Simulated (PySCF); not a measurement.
CH4FGeN: single-point calculation

System: CH4FGeN.
Method: B2PLYP/6-31G*, RKS (PySCF 2.14.0).

The geometry comes from this level: PBE0-D4/def2-TZVP.

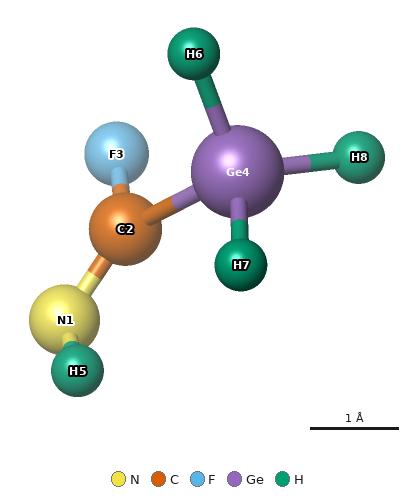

Figure 1. The input geometry (ball-and-stick view, seen at a tilt; atoms are numbered from 1 in the order of the input). Sticks mark near contacts. Bond lengths as drawn: C–F 1.35 Å, C–Ge 1.98 Å, C–N 1.25 Å, Ge–H 1.53 Å and H–N 1.02 Å.

Input (input.py)
```python
# N=[C](F)[GeH3]
from pyscf import gto, dft, mp

system = gto.M(
    atom='''
N        1.895900       0.222300      -0.348500
C        0.908100       0.027300       0.385600
F        1.137400      -0.127100       1.702400
Ge      -1.019900      -0.103800      -0.035500
H        1.617200       0.325400      -1.319900
H       -1.766200       1.006900       0.710300
H       -1.149700       0.071600      -1.553900
H       -1.530700      -1.479600       0.403700
''',
    basis='6-31g*',
    max_memory=1860,
    charge=0,
    verbose=4,
)

mf = dft.RKS(system)
mf.xc = '0.53*HF + 0.47*B88, 0.73*LYP'
mf.grids.level = 5
mf.conv_tol = 1e-10
mf.kernel()
if not mf.converged:
    mf = mf.newton().run(mf.mo_coeff, mf.mo_occ)

pt = mp.MP2(mf, frozen=12).run()
etot = mf.e_tot + 0.27 * pt.e_corr
print('PT2 part  %.8f' % (0.27 * pt.e_corr))
print('E(%s) = %.9f' % ('B2PLYP', etot))
```

Hardware: 1 thread of Arm Neoverse V1, 24 GiB of memory available, shared host.

Command:
```bash
OMP_NUM_THREADS=1 python input.py
```

Log
```
[file] SyntaxWarning: invalid escape sequence '\W'
  S = {(paw_set(r)[0], bool(re.search(r"spin_orbit\W+true|paw_fr", str((r.get("files") or {}).get("input") or "")) or re.search("(?i)spin.orbit\W+(value\W+)?(true|yes)|value\W+spin-orbit", json.dumps(r.get("inputs"), default=str)))) for r in records}

PySCF version 2.14.0

[INPUT] num. atoms = 8
[INPUT] num. electrons = 58
[INPUT] charge = 0
[INPUT] spin (= nelec alpha-beta = 2S) = 0
[INPUT] symmetry False subgroup None
[INPUT] Mole.unit = angstrom
[INPUT] Symbol           X                Y                Z      unit          X                Y                Z       unit  Magmom
[INPUT]  1 N      1.895900000000   0.222300000000  -0.348500000000 AA    3.582731759563   0.420086117491  -0.658569554411 Bohr   0.0
[INPUT]  2 C      0.908100000000   0.027300000000   0.385600000000 AA    1.716060293718   0.051589523201   0.728678393632 Bohr   0.0
[INPUT]  3 F      1.137400000000  -0.127100000000   1.702400000000 AA    2.149374494080  -0.240184190432   3.217069754460 Bohr   0.0
[INPUT]  4 Ge    -1.019900000000  -0.103800000000  -0.035500000000 AA   -1.927331674444  -0.196153571730  -0.067085277422 Bohr   0.0
[INPUT]  5 H      1.617200000000   0.325400000000  -1.319900000000 AA    3.056065088647   0.614916880933  -2.494249511813 Bohr   0.0
[INPUT]  6 H     -1.766200000000   1.006900000000   0.710300000000 AA   -3.337634281207   1.902765234825   1.342272466279 Bohr   0.0
[INPUT]  7 H     -1.149700000000   0.071600000000  -1.553900000000 AA   -2.172618125412   0.135304390519  -2.936445424962 Bohr   0.0
[INPUT]  8 H     -1.530700000000  -1.479600000000   0.403700000000 AA   -2.892603778872  -2.796038773906   0.762882436487 Bohr   0.0

nuclear repulsion = 257.992179746501
number of shells = 38
number of NR pGTOs = 192
number of NR cGTOs = 82
basis = 6-31g*
ecp = {}

******** <class 'pyscf.dft.rks.RKS'> ********
method = RKS
initial guess = minao
damping factor = 0
level_shift factor = 0
DIIS = <class 'pyscf.scf.diis.CDIIS'>
diis_start_cycle = 1
diis_space = 8
diis_damp = 0
SCF conv_tol = 1e-10
SCF conv_tol_grad = None
SCF max_cycles = 50
direct_scf = True
direct_scf_tol = 1e-13
XC library pyscf.dft.libxc version 7.0.0
    S. Lehtola, C. Steigemann, M. J.T. Oliveira, and M. A.L. Marques.,  SoftwareX 7, 1–5 (2018)
XC functionals = 0.53*HF + 0.47*B88, 0.73*LYP
    A. D. Becke.,  Phys. Rev. A 38, 3098 (1988)
    C. Lee, W. Yang, and R. G. Parr.,  Phys. Rev. B 37, 785 (1988)
    B. Miehlich, A. Savin, H. Stoll, and H. Preuss.,  Chem. Phys. Lett. 157, 200 (1989)
radial grids:
    Treutler-Ahlrichs [JCP 102, 346 (1995); DOI:10.1063/1.469408] (M4) radial grids

becke partition: Becke, JCP 88, 2547 (1988); DOI:10.1063/1.454033
pruning grids: <function nwchem_prune>
grids dens level: 5
symmetrized grids: False
atomic radii adjust function: <function treutler_atomic_radii_adjust>
small_rho_cutoff = 0
Set gradient conv threshold to 1e-05
Initial guess from minao.
tot grids = 267872
init E= -2270.71642402314
  HOMO = -0.298216815886331  LUMO = -0.0188992338843934  gap/eV = 7.60062
cycle= 1 E= -2270.91343116555  delta_E= -0.197  |g|= 0.641  |ddm|= 2.69
  HOMO = -0.300352207277391  LUMO = 0.0286975734869559  gap/eV = 8.95390
cycle= 2 E= -2270.89851125568  delta_E= 0.0149  |g|= 0.736  |ddm|= 0.895
  HOMO = -0.340590327532867  LUMO = 0.0441552220766472  gap/eV = 10.46946
cycle= 3 E= -2270.99400000671  delta_E= -0.0955  |g|= 0.0553  |ddm|= 0.49
  HOMO = -0.336328023861413  LUMO = 0.0472591012665213  gap/eV = 10.43794
cycle= 4 E= -2270.99453633604  delta_E= -0.000536  |g|= 0.0429  |ddm|= 0.0758
  HOMO = -0.339622564601177  LUMO = 0.0477636401279029  gap/eV = 10.54132
cycle= 5 E= -2270.99488295101  delta_E= -0.000347  |g|= 0.00584  |ddm|= 0.031
  HOMO = -0.339474343239217  LUMO = 0.04816982585649  gap/eV = 10.54834
cycle= 6 E= -2270.9948933304  delta_E= -1.04e-05  |g|= 0.00355  |ddm|= 0.00832
  HOMO = -0.339849482766717  LUMO = 0.0480148065261568  gap/eV = 10.55432
cycle= 7 E= -2270.99489591027  delta_E= -2.58e-06  |g|= 0.000848  |ddm|= 0.00314
  HOMO = -0.339950219315905  LUMO = 0.0480199746847187  gap/eV = 10.55721
cycle= 8 E= -2270.99489621116  delta_E= -3.01e-07  |g|= 0.000181  |ddm|= 0.00157
  HOMO = -0.339948325949436  LUMO = 0.0480362929577796  gap/eV = 10.55760
cycle= 9 E= -2270.99489622222  delta_E= -1.11e-08  |g|= 4.9e-05  |ddm|= 0.000345
  HOMO = -0.339960568743031  LUMO = 0.0480288817450982  gap/eV = 10.55773
cycle= 10 E= -2270.99489622288  delta_E= -6.56e-10  |g|= 1e-05  |ddm|= 7.39e-05
  HOMO = -0.339958456770594  LUMO = 0.0480310162273021  gap/eV = 10.55773
cycle= 11 E= -2270.99489622291  delta_E= -2.96e-11  |g|= 1.8e-06  |ddm|= 1.72e-05
  HOMO = -0.33995897669981  LUMO = 0.0480305142221327  gap/eV = 10.55773
```

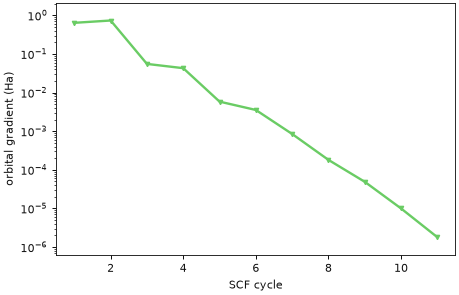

Figure 2. Convergence of the self-consistent field: orbital gradient against the SCF cycle. The residual falls almost steadily, with no more than small rises.

```
Extra cycle  E= -2270.99489622291  delta_E= 1.36e-12  |g|= 1.14e-06  |ddm|= 4.43e-06
converged SCF energy = -2270.99489622291

******** <class 'pyscf.mp.mp2.RMP2'> ********
nocc = 17, nmo = 70
frozen orbitals 12
E(RMP2) = -2271.84859031807  E_corr = -0.853694095158736
E(SCS-RMP2) = -2271.80981397905  E_corr = -0.814917756140036
E_corr(same-spin) = -0.241748259288977
E_corr(oppo-spin) = -0.611945835869758
PT2 part  -0.23049741
E(B2PLYP) = -2271.225393629
```

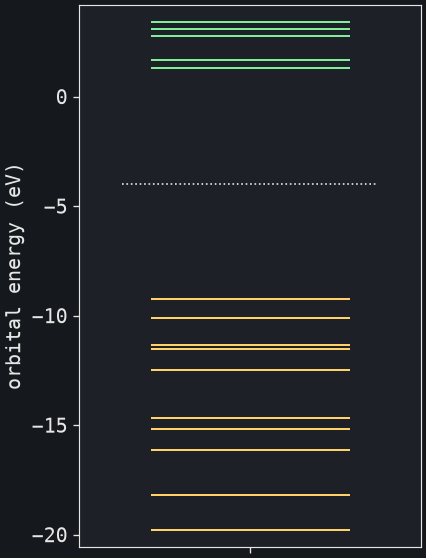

Figure 3. Orbital energies near the frontier; the dotted line parts filled from empty levels, and levels within 0.02 eV of each other stand side by side. Highest filled −9.25 eV, lowest empty 1.31 eV, 10.56 eV apart.

Key numbers

```json
{"quantity": "outcome", "value": "converged"}
{"quantity": "total energy", "value": "−2271.225394 hartree"}
{"quantity": "SCF energy", "value": "−2270.994896 hartree"}
{"quantity": "basis functions", "value": "82"}
{"quantity": "HOMO", "value": "−9.25 eV"}
{"quantity": "LUMO", "value": "1.31 eV"}
{"quantity": "dipole moment", "value": "3.18 D"}
{"quantity": "wall time", "value": "21 s"}
{"quantity": "peak memory", "value": "0.43 GiB"}
```
